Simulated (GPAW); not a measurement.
# X-ray absorption near the K edge of Li

Li (space group Fm3̄m, No. 225); a = 4.404 Å. The nearest neighbours of the Li atom in question are 12 Li at 3.11 Å. The Li K edge was computed with LDA in GPAW, from dipole transitions into the empty bands. One of the 8 atoms of the repeated cell carries a core hole, and the excited electron sits in the lowest empty state. Each line is drawn as a Gaussian of 0.9 eV full width that widens to 3.5 eV at 25 eV.

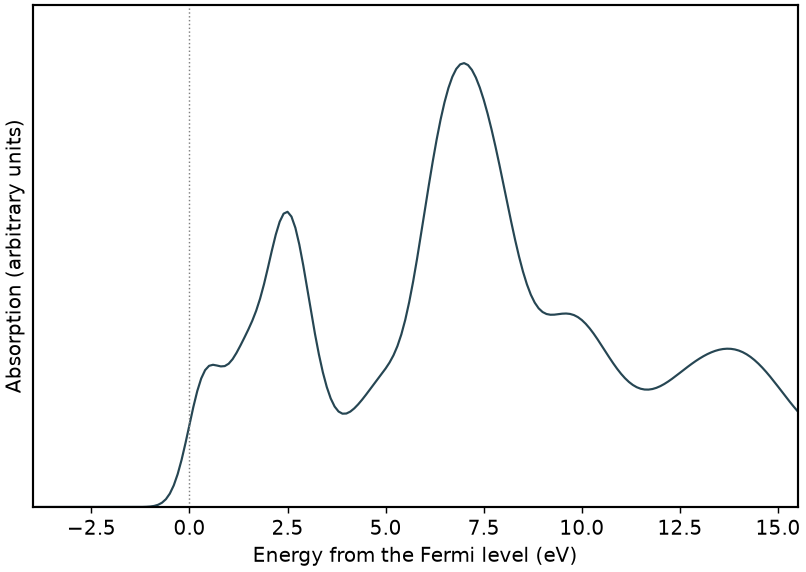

The curve maps the empty p states around the Li atom, as the electron comes from a 1s level. The curve peaks 7.0 eV above the Fermi level; further maxima stand at 2.5 eV and 13.7 eV. It climbs through half its greatest height at 1.9 eV. Only 6.2 Å part a hole from its images, so a larger cell could change the shape somewhat. This is not the usual form of Li, which has the space group Im3̄m.

Run times and hardware (GPAW, LDA, Li, cutoff 500 eV), all on 2 MPI ranks of Arm Neoverse V1, shared host:

| run | atoms | k-mesh | spectrum's k-mesh | empty bands | core hole | wall time |
| --- | --- | --- | --- | --- | --- | --- |
| SCF | 1 | 10×10×10 | – | – | – | 3.7 s |
| core-level spectrum | 8 | 5×5×5 | 6×6×6 | 104 | XCH | 1.8 min |
